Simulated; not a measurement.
**Run report: Al2Cu, geometry relaxation (part 1 of 2)**

- system: Al2Cu (Fm-3m, 3 atoms in the cell)
- method: DFT PBE, scalar-relativistic, plane waves, PAW, no spin polarisation

The structure derives from a Materials Project entry. It belongs to a series of runs on one base structure; here: relaxed at 22 GPa. Figures and captions count atoms from 1; the log counts them from 0 in places.

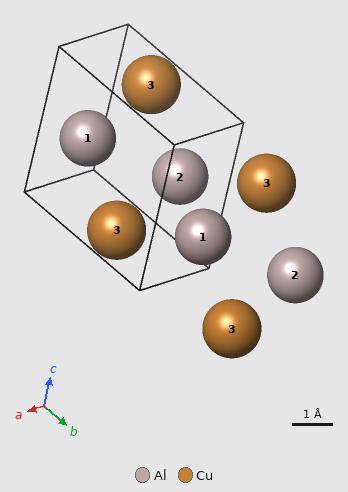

The starting structure (spheres-only view of the cell of the calculation, repeated 1 × 2 × 1, seen slightly off an axis; atoms are numbered from 1 in the order of the input).

## Input file
```yaml
crystal:
  lattice:
    - [-1.9827053729, 1.9827053729, 2.8039688285]
    - [1.9827053729, -1.9827053729, 2.8039688285]
    - [1.9827053729, 1.9827053729, -2.8039688285]
  atoms:
    - { symbol: Al, position: [0.75, 0.25, 0.5] }
    - { symbol: Al, position: [0.25, 0.75, 0.5] }
    - { symbol: Cu, position: [0.5, 0.5, 0.0] }
basis:
  ecutwfc: 420
kpoints:
  mp_grid: { grid: [16, 16, 16] }
hamiltonian:
  xc: pbe
scf:
  occupations: { method: fermi_dirac, width: 0.15 }
output:
  forces: true
  stress: true
  eigenvalues: true
  write_density: true
  write_potential: true
  elf: true
  volumetric_format: npy
relax:
  adjacent_minimum: "off"
  f_tol: 0.001
  max_steps: 60
  cell: { stress_tol: 0.02, p_target: 22.0 }
```

Run on 1 thread of AMD EPYC (Zen 3), 32 GiB of memory available, shared host.

Command:
```bash
dft run input.yaml --threads 1 --pin off --max-ram 3072MiB --backend cpu --events-out ev --progress --plain --runs-dir out
```

## The program's output
```
Engine: dft, x86_64-unknown-linux-gnu
Pseudopotentials: kind: paw
Pseudopotential: Al, paw, valence charge 3, recommended cutoff 420 eV (normal), Al.paw
Pseudopotential: Cu, paw, valence charge 19, recommended cutoff 420 eV (normal), Cu.paw
Functional definition: PBE
  parameter kappa = 0.804
  parameter beta = 0.06672455060314922
  exchange = pbe_x(kappa = kappa, mu = beta*pi^2/3)
  correlation = pbe_c(beta = beta)
Crystal: 3 atoms, lattice volume = 44.091 Å³
Basis set: ecut = 420 eV, 869 PW (Γ), exchange–correlation on 54×54×54 points (8 copies of the dense FFT grid, shifted against one another)
Bands: 17, of which v1, the nominal top of the filled ones, is band 13 counted from 1 (12 counted from 0)
Symmetry: 48 space group operations
Space group: Fm-3m (ITA 225), of the structure as read, at distance tolerance 3.5e-5 Å
k-points: 145 of 4096
Non-local potential: Al, projectors of the file, l = 0: 2, l = 1: 2, l = 2: 1
Non-local potential: Cu, projectors of the file, l = 0: 3, l = 1: 2, l = 2: 3, l = 3: 1
PAW form: soft (Blöchl's): semilocal exchange-correlation on the pseudo side does not see the compensation charge
PAW one-centre angular grid: Al, 110 points (default); XC on 64 Gauss nodes
PAW one-centre angular grid: Cu, 590 points (default); XC on 64 Gauss nodes
Initial density: superposition of atomic densities (neutral atoms: chi_scale 0, normalization atom), corrected by the library's trained network
Initial wavefunctions: pseudopotential atomic-orbital guess
Functional: x = pbe(κ = 0.804, μ = 0.2195149727645171), c = pbe(β = 0.06672455060314922)
SCF iter   1: F=—  HF=-7700.632422 eV  |F-HF|=—  |Δ(HF+E_count)|=         —  Δρ=1.85e-3  dr2=9.18e-4  ethr=1.77e-3  ⟨swp⟩=5.1  Hψ=12257  notcnv=0
preconditioner: auto → Kerker (q_TF=auto, 2.482 Å⁻¹)  [metal: Δε(μ)=0.024 eV  Ē_g=8.865 eV  σ=0.150 eV  W_gap=0.04  n_scr=14 (ndim 8)  ℏωp=23.1 eV  f_vac=0.000  D(μ)=0.80/eV (n_scr^D=0)]
SCF iter   2: F=—  HF=-7700.632512 eV  |F-HF|=—  |Δ(HF+E_count)|=   9.00e-5  Δρ=8.97e-4  dr2=2.54e-4  ethr=3.67e-6  ⟨swp⟩=2.0  Hψ=4347  notcnv=0
SCF iter   3: F=—  HF=-7700.632691 eV  |F-HF|=—  |Δ(HF+E_count)|=   1.80e-4  Δρ=4.32e-4  dr2=6.96e-5  ethr=1.02e-6  ⟨swp⟩=2.0  Hψ=3512  notcnv=0
SCF iter   4: F=—  HF=-7700.632770 eV  |F-HF|=—  |Δ(HF+E_count)|=   7.87e-5  Δρ=2.41e-4  dr2=2.20e-5  ethr=2.78e-7  ⟨swp⟩=2.2  Hψ=3673  notcnv=0
SCF iter   5: F=—  HF=-7700.632775 eV  |F-HF|=—  |Δ(HF+E_count)|=   4.90e-6  Δρ=1.17e-4  dr2=4.17e-6  ethr=8.81e-8  ⟨swp⟩=2.0  Hψ=3422  notcnv=0
SCF iter   6: F=—  HF=-7700.632775 eV  |F-HF|=—  |Δ(HF+E_count)|=   3.23e-7  Δρ=6.32e-5  dr2=1.34e-6  ethr=1.67e-8  ⟨swp⟩=1.0  Hψ=2465  notcnv=0
SCF iter   7: F=-7700.632775 eV  HF=-7700.632775 eV  |F-HF|=5.29e-8  |Δ(HF+E_count)|=   1.05e-7  Δρ=9.12e-6  dr2=3.83e-8  ethr=4.00e-10  ⟨swp⟩=6.7  Hψ=13966  notcnv=0
SCF 1 converged in 7 iterations: F = -7700.632775 eV  dr2 = 3.83e-8
  greatest PAW one-centre occupation: 1.000 electrons in one spin orbital (limit 2), on the Cu atom at site 2 (counted from 0), in its partial waves of l = 0
relax step   1: F+E_penalty+E_count = -7700.63277514 eV  Δ(F+E_penalty+E_count) = +0.000e0 eV  max|allowed force component| = 1.465e-17 eV/Å  Δτ_max = 0.0000 Å  P = +10.982 GPa  Ω = 44.091 Å³  (7 SCF iters, dr2 threshold 1.00e-7 eV, accepted)
Crystal: 3 atoms, lattice volume = 41.620 Å³
Initial density: handed on by an earlier stage of this run
Initial wavefunctions: those handed on with the density
iter 1 solved again at ethr=6.04e-4 eV; its pass at ethr=3.10e-3 eV (dr2=1.51e-1 eV) is discarded
SCF iter   1: F=—  HF=-7700.422476 eV  |F-HF|=—  |Δ(HF+E_count)|=         —  Δρ=2.21e-2  dr2=1.51e-1  ethr=6.04e-4  ⟨swp⟩=1.0  Hψ=13870  notcnv=0
preconditioner: auto → Kerker (q_TF=auto, 2.506 Å⁻¹)  [metal: Δε(μ)=0.003 eV  Ē_g=9.100 eV  σ=0.150 eV  W_gap=0.01  n_scr=14 (ndim 8)  ℏωp=23.7 eV  f_vac=0.000  D(μ)=0.79/eV (n_scr^D=0)]
SCF iter   2: F=—  HF=-7700.400107 eV  |F-HF|=—  |Δ(HF+E_count)|=   2.24e-2  Δρ=3.25e-3  dr2=5.07e-3  ethr=6.04e-4  ⟨swp⟩=2.1  Hψ=3834  notcnv=0
SCF iter   3: F=—  HF=-7700.397126 eV  |F-HF|=—  |Δ(HF+E_count)|=   2.98e-3  Δρ=2.94e-3  dr2=4.09e-3  ethr=2.03e-5  ⟨swp⟩=2.1  Hψ=4562  notcnv=0
SCF iter   4: F=—  HF=-7700.396523 eV  |F-HF|=—  |Δ(HF+E_count)|=   6.03e-4  Δρ=6.42e-4  dr2=1.02e-4  ethr=1.64e-5  ⟨swp⟩=2.3  Hψ=3222  notcnv=0
SCF iter   5: F=—  HF=-7700.396708 eV  |F-HF|=—  |Δ(HF+E_count)|=   1.84e-4  Δρ=1.41e-4  dr2=7.11e-6  ethr=4.07e-7  ⟨swp⟩=2.0  Hψ=4189  notcnv=0
SCF iter   6: F=—  HF=-7700.396710 eV  |F-HF|=—  |Δ(HF+E_count)|=   2.14e-6  Δρ=5.01e-5  dr2=1.35e-6  ethr=2.85e-8  ⟨swp⟩=2.6  Hψ=4109  notcnv=0
SCF iter   7: F=-7700.396710 eV  HF=-7700.396710 eV  |F-HF|=5.64e-8  |Δ(HF+E_count)|=   3.94e-7  Δρ=1.86e-5  dr2=1.48e-7  ethr=1.20e-9  ⟨swp⟩=9.0  Hψ=16593  notcnv=0
SCF 2 converged in 7 iterations: F = -7700.396710 eV  dr2 = 1.48e-7
relax step   2: F+E_penalty+E_count = -7700.39671001 eV  Δ(F+E_penalty+E_count) = +2.361e-1 eV  max|allowed force component| = 2.236e-17 eV/Å  Δτ_max = 0.0000 Å  P = +20.199 GPa  Ω = 41.620 Å³  energy of the carried Pulay correction = +1.127e-3 eV  (7 SCF iters, dr2 threshold 3.00e-7 eV, accepted)
Crystal: 3 atoms, lattice volume = 41.169 Å³
Basis set: ecut = 420 eV, 821 PW (Γ), exchange–correlation on 54×54×54 points (8 copies of the dense FFT grid, shifted against one another)
iter 1 solved again at ethr=2.07e-5 eV; its pass at ethr=3.10e-3 eV (dr2=5.16e-3 eV) is discarded
SCF iter   1: F=—  HF=-7700.338227 eV  |F-HF|=—  |Δ(HF+E_count)|=         —  Δρ=4.13e-3  dr2=5.28e-3  ethr=2.07e-5  ⟨swp⟩=1.0  Hψ=12075  notcnv=0
preconditioner: auto → Kerker (q_TF=auto, 2.511 Å⁻¹)  [metal: Δε(μ)=0.003 eV  Ē_g=9.306 eV  σ=0.150 eV  W_gap=0.00  n_scr=14 (ndim 8)  ℏωp=23.9 eV  f_vac=0.000  D(μ)=0.78/eV (n_scr^D=0)]
SCF iter   2: F=—  HF=-7700.338105 eV  |F-HF|=—  |Δ(HF+E_count)|=   1.22e-4  Δρ=3.67e-3  dr2=2.67e-3  ethr=2.07e-5  ⟨swp⟩=2.3  Hψ=3925  notcnv=0
SCF iter   3: F=—  HF=-7700.337301 eV  |F-HF|=—  |Δ(HF+E_count)|=   8.04e-4  Δρ=5.62e-4  dr2=1.37e-4  ethr=1.07e-5  ⟨swp⟩=2.1  Hψ=3521  notcnv=0
SCF iter   4: F=—  HF=-7700.337329 eV  |F-HF|=—  |Δ(HF+E_count)|=   2.77e-5  Δρ=3.12e-4  dr2=1.46e-5  ethr=5.46e-7  ⟨swp⟩=2.0  Hψ=3375  notcnv=0
SCF iter   5: F=—  HF=-7700.337342 eV  |F-HF|=—  |Δ(HF+E_count)|=   1.26e-5  Δρ=6.87e-5  dr2=1.19e-6  ethr=5.83e-8  ⟨swp⟩=2.0  Hψ=3429  notcnv=0
SCF iter   6: F=-7700.337342 eV  HF=-7700.337342 eV  |F-HF|=2.93e-8  |Δ(HF+E_count)|=   3.86e-7  Δρ=1.81e-5  dr2=1.55e-7  ethr=1.20e-9  ⟨swp⟩=8.9  Hψ=16212  notcnv=0
SCF 3 converged in 6 iterations: F = -7700.337342 eV  dr2 = 1.55e-7
relax step   3: F+E_penalty+E_count = -7700.33734217 eV  Δ(F+E_penalty+E_count) = +5.937e-2 eV  max|allowed force component| = 5.397e-18 eV/Å  Δτ_max = 0.0000 Å  P = +22.176 GPa  Ω = 41.169 Å³  energy of the carried Pulay correction = +1.339e-3 eV  (6 SCF iters, dr2 threshold 3.00e-7 eV, accepted)
Crystal: 3 atoms, lattice volume = 41.208 Å³
iter 1 solved again at ethr=1.54e-7 eV; its pass at ethr=3.10e-3 eV (dr2=3.86e-5 eV) is discarded
SCF iter   1: F=—  HF=-7700.342754 eV  |F-HF|=—  |Δ(HF+E_count)|=         —  Δρ=3.56e-4  dr2=3.97e-5  ethr=1.54e-7  ⟨swp⟩=1.0  Hψ=11302  notcnv=0
preconditioner: auto → Kerker (q_TF=auto, 2.510 Å⁻¹)  [metal: Δε(μ)=0.004 eV  Ē_g=9.333 eV  σ=0.150 eV  W_gap=0.01  n_scr=14 (ndim 8)  ℏωp=23.8 eV  f_vac=0.000  D(μ)=0.77/eV (n_scr^D=0)]
SCF iter   2: F=—  HF=-7700.342800 eV  |F-HF|=—  |Δ(HF+E_count)|=   4.65e-5  Δρ=3.25e-4  dr2=2.08e-5  ethr=1.54e-7  ⟨swp⟩=2.3  Hψ=3947  notcnv=0
SCF iter   3: F=—  HF=-7700.342794 eV  |F-HF|=—  |Δ(HF+E_count)|=   6.09e-6  Δρ=4.91e-5  dr2=1.14e-6  ethr=8.31e-8  ⟨swp⟩=2.1  Hψ=3528  notcnv=0
SCF iter   4: F=—  HF=-7700.342794 eV  |F-HF|=—  |Δ(HF+E_count)|=   2.40e-7  Δρ=2.66e-5  dr2=8.35e-8  ethr=4.57e-9  ⟨swp⟩=2.0  Hψ=3383  notcnv=0
SCF iter   5: F=-7700.342794 eV  HF=-7700.342794 eV  |F-HF|=1.47e-9  |Δ(HF+E_count)|=   9.36e-8  Δρ=5.41e-6  dr2=3.76e-9  ethr=3.09e-10  ⟨swp⟩=7.3  Hψ=13343  notcnv=0
SCF 4 converged in 5 iterations: F = -7700.342794 eV  dr2 = 3.76e-9
relax step   4: F+E_penalty+E_count = -7700.34279389 eV  Δ(F+E_penalty+E_count) = -5.452e-3 eV  max|allowed force component| = 1.927e-17 eV/Å  Δτ_max = 0.0000 Å  P = +21.998 GPa  Ω = 41.208 Å³  energy of the carried Pulay correction = +1.320e-3 eV  (5 SCF iters, dr2 threshold 7.72e-8 eV, accepted)
Initial wavefunctions: pseudopotential atomic-orbital guess (no wavefunctions were taken with the density)
iter 1 solved again at ethr=3.98e-8 eV; its pass at ethr=3.10e-3 eV (dr2=9.95e-6 eV) is discarded
SCF iter   1: F=—  HF=-7700.341715 eV  |F-HF|=—  |Δ(HF+E_count)|=         —  Δρ=8.43e-5  dr2=3.45e-7  ethr=3.98e-8  ⟨swp⟩=3.1  Hψ=19059  notcnv=0
preconditioner: auto → Kerker (q_TF=auto, 2.510 Å⁻¹)  [metal: Δε(μ)=0.004 eV  Ē_g=9.331 eV  σ=0.150 eV  W_gap=0.01  n_scr=14 (ndim 8)  ℏωp=23.8 eV  f_vac=0.000  D(μ)=0.77/eV (n_scr^D=0)]
SCF iter   2: F=—  HF=-7700.341768 eV  |F-HF|=—  |Δ(HF+E_count)|=   5.25e-5  Δρ=1.25e-4  dr2=4.13e-6  ethr=1.38e-9  ⟨swp⟩=2.0  Hψ=4283  notcnv=0
SCF iter   3: F=—  HF=-7700.341768 eV  |F-HF|=—  |Δ(HF+E_count)|=   1.31e-8  Δρ=4.65e-5  dr2=1.92e-7  ethr=1.38e-9  ⟨swp⟩=2.0  Hψ=4283  notcnv=0
SCF iter   4: F=—  HF=-7700.341768 eV  |F-HF|=—  |Δ(HF+E_count)|=   8.34e-8  Δρ=1.50e-5  dr2=2.51e-8  ethr=7.70e-10  ⟨swp⟩=2.0  Hψ=4068  notcnv=0
SCF iter   5: F=—  HF=-7700.341768 eV  |F-HF|=—  |Δ(HF+E_count)|=   2.78e-9  Δρ=3.90e-6  dr2=1.51e-9  ethr=1.00e-10  ⟨swp⟩=2.2  Hψ=3812  notcnv=0
SCF iter   6: F=—  HF=-7700.341768 eV  |F-HF|=—  |Δ(HF+E_count)|=   1.22e-9  Δρ=4.47e-7  dr2=5.28e-11  ethr=6.02e-12  ⟨swp⟩=2.0  Hψ=3454  notcnv=0
SCF iter   7: F=-7700.341768 eV  HF=-7700.341768 eV  |F-HF|=0.00e0  |Δ(HF+E_count)|=  1.82e-12  Δρ=6.97e-8  dr2=2.31e-12  ethr=1.00e-12  ⟨swp⟩=4.0  Hψ=10175  notcnv=0
SCF 5 converged in 7 iterations: F = -7700.341768 eV  dr2 = 2.31e-12
relax step   5: F+E_penalty+E_count = -7700.34176764 eV  Δ(F+E_penalty+E_count) = +1.026e-3 eV  max|allowed force component| = 2.698e-17 eV/Å  Δτ_max = 0.0000 Å  P = +21.971 GPa  Ω = 41.208 Å³  stress off target by 2.92e-2 GPa  SCF on the basis re-selected at this cell (its energy is not comparable with the rows above)  (7 SCF iters)
basis re-selected at this cell: Δ(F+E_penalty+E_count) = +1.026e-3 eV, ΔP = -0.027 GPa vs the last step (what re-selecting the basis moved, of the pressure what is left beyond the Pulay correction that the steps carried, after the strain that the cell walked since its last selection, with what the two solves' SCF thresholds leave and, on support functions, any second-order correction that the steps lacked; it is no measure of the basis error at this ecutwfc). This SCF's stress stands 2.92e-2 GPa from its target on what of the cell is left free (relax.cell.stress_tol is 2.00e-2 GPa) and its largest allowed force component is 2.70e-17 eV/Å (relax.f_tol is 1.00e-3 eV/Å): not within both, so this SCF does not close the relaxation
Crystal: 3 atoms, lattice volume = 41.202 Å³
iter 1 solved again at ethr=4.26e-9 eV; its pass at ethr=3.10e-3 eV (dr2=1.06e-6 eV) is discarded
SCF iter   1: F=—  HF=-7700.340828 eV  |F-HF|=—  |Δ(HF+E_count)|=         —  Δρ=5.91e-5  dr2=1.09e-6  ethr=4.26e-9  ⟨swp⟩=1.0  Hψ=11298  notcnv=0
preconditioner: auto → Kerker (q_TF=auto, 2.510 Å⁻¹)  [metal: Δε(μ)=0.004 eV  Ē_g=9.331 eV  σ=0.150 eV  W_gap=0.01  n_scr=14 (ndim 8)  ℏωp=23.9 eV  f_vac=0.000  D(μ)=0.77/eV (n_scr^D=0)]
SCF iter   2: F=—  HF=-7700.340876 eV  |F-HF|=—  |Δ(HF+E_count)|=   4.79e-5  Δρ=5.10e-5  dr2=5.09e-7  ethr=4.26e-9  ⟨swp⟩=2.3  Hψ=3854  notcnv=0
SCF iter   3: F=—  HF=-7700.340876 eV  |F-HF|=—  |Δ(HF+E_count)|=   1.53e-7  Δρ=9.64e-6  dr2=3.98e-8  ethr=2.04e-9  ⟨swp⟩=2.2  Hψ=3653  notcnv=0
SCF iter   4: F=—  HF=-7700.340876 eV  |F-HF|=—  |Δ(HF+E_count)|=   7.72e-9  Δρ=4.79e-6  dr2=3.44e-9  ethr=1.59e-10  ⟨swp⟩=2.3  Hψ=3484  notcnv=0
SCF iter   5: F=-7700.340876 eV  HF=-7700.340876 eV  |F-HF|=9.73e-11  |Δ(HF+E_count)|=   2.52e-9  Δρ=1.02e-6  dr2=3.12e-10  ethr=8.56e-12  ⟨swp⟩=6.0  Hψ=11082  notcnv=0
SCF 6 converged in 5 iterations: F = -7700.340876 eV  dr2 = 3.12e-10
relax step   6: F+E_penalty+E_count = -7700.34087605 eV  Δ(F+E_penalty+E_count) = +8.916e-4 eV  max|allowed force component| = 1.195e-17 eV/Å  Δτ_max = 0.0000 Å  P = +22.000 GPa  Ω = 41.202 Å³  energy of the carried Pulay correction = +3.003e-6 eV  (5 SCF iters, dr2 threshold 2.14e-9 eV, accepted)
iter 1 solved again at ethr=4.19e-8 eV; its pass at ethr=3.10e-3 eV (dr2=1.05e-5 eV) is discarded
SCF iter   1: F=—  HF=-7700.340830 eV  |F-HF|=—  |Δ(HF+E_count)|=         —  Δρ=1.40e-6  dr2=3.09e-10  ethr=4.19e-8  ⟨swp⟩=3.0  Hψ=19043  notcnv=0
eigensolver tolerance schedule: the retry pair's looser diagonalisation over-reported the residual by 33906.70 of it (diagonalisation noise at 0.85 of the residual, at the tolerance the schedule requests for it); recorded, not acted on — ethr = c·dr2/N_el stays at c = 1.0e-1
preconditioner: auto → Kerker (q_TF=auto, 2.510 Å⁻¹)  [metal: Δε(μ)=0.004 eV  Ē_g=9.332 eV  σ=0.150 eV  W_gap=0.01  n_scr=14 (ndim 8)  ℏωp=23.9 eV  f_vac=0.000  D(μ)=0.77/eV (n_scr^D=0)]
SCF iter   2: F=—  HF=-7700.340876 eV  |F-HF|=—  |Δ(HF+E_count)|=   4.62e-5  Δρ=1.56e-6  dr2=6.32e-10  ethr=1.24e-12  ⟨swp⟩=3.0  Hψ=5570  notcnv=0
SCF iter   3: F=—  HF=-7700.340876 eV  |F-HF|=—  |Δ(HF+E_count)|=  5.28e-11  Δρ=8.54e-7  dr2=2.08e-10  ethr=1.24e-12  ⟨swp⟩=2.3  Hψ=3843  notcnv=0
SCF iter   4: F=—  HF=-7700.340876 eV  |F-HF|=—  |Δ(HF+E_count)|=  6.09e-11  Δρ=4.11e-7  dr2=7.27e-11  ethr=1.00e-12  ⟨swp⟩=1.0  Hψ=2465  notcnv=0
SCF iter   5: F=-7700.340876 eV  HF=-7700.340876 eV  |F-HF|=0.00e0  |Δ(HF+E_count)|=  8.19e-12  Δρ=9.53e-8  dr2=4.13e-12  ethr=1.00e-12  ⟨swp⟩=4.1  Hψ=10348  notcnv=0
SCF 7 converged in 5 iterations: F = -7700.340876 eV  dr2 = 4.13e-12
relax step   7: F+E_penalty+E_count = -7700.34087605 eV  Δ(F+E_penalty+E_count) = -5.457e-11 eV  max|allowed force component| = 1.927e-17 eV/Å  Δτ_max = 0.0000 Å  P = +22.000 GPa  Ω = 41.202 Å³  stress off target by 1.39e-4 GPa  SCF on the basis re-selected at this cell (its energy is not comparable with the rows above)  (5 SCF iters)
```

The PBE cell relaxation behind this (3 atoms in its input) took 40 s of wall time on one thread of AMD EPYC 7R43 (Zen 3). The machine was shared, so the time is rough. The program was a development build.
